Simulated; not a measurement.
# Relaxation around Al on the Ge site in Ge₃N₄

Al on the Ge site in Ge₃N₄, a crystal with space group P6₃/m: charge state +1, in a supercell of 56 atoms. The atoms were relaxed with PBEsol.

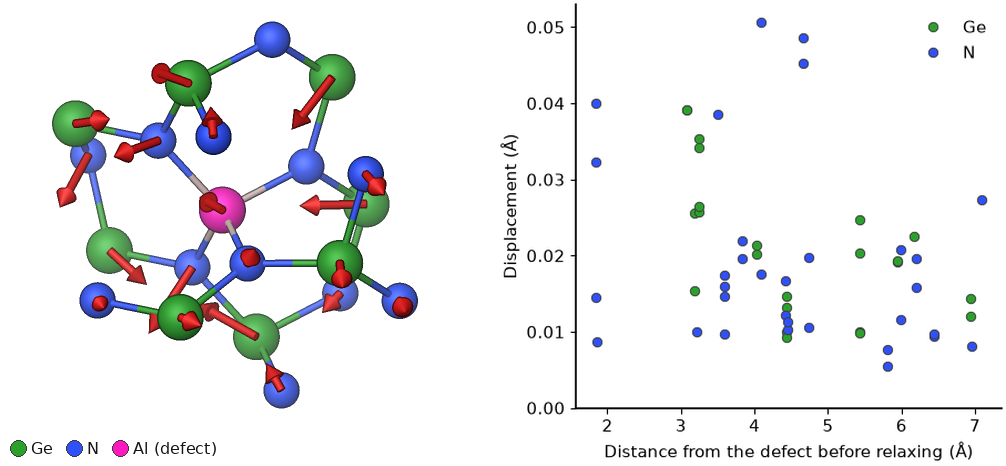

Left: the surroundings of the defect before relaxing, with arrows 38 times as long as the displacements. Right: how far each other atom moves.

The nearest neighbours of the Al atom are four N. Their distance from it grows from 1.84 to 1.85 Å on average. Most of their motion is sideways. The largest displacement of another atom is 0.05 Å; beyond 4.0 Å, half the shortest distance between a defect and its periodic image, no atom moves by more than 0.06 Å.

Measured cost: 66 s on 4 threads of Arm Neoverse V2, shared host (relaxation of atoms, PBEsol, AlGe23N32, 56 atoms, charge +1, k-mesh 1×1×1, cutoff 420 eV).
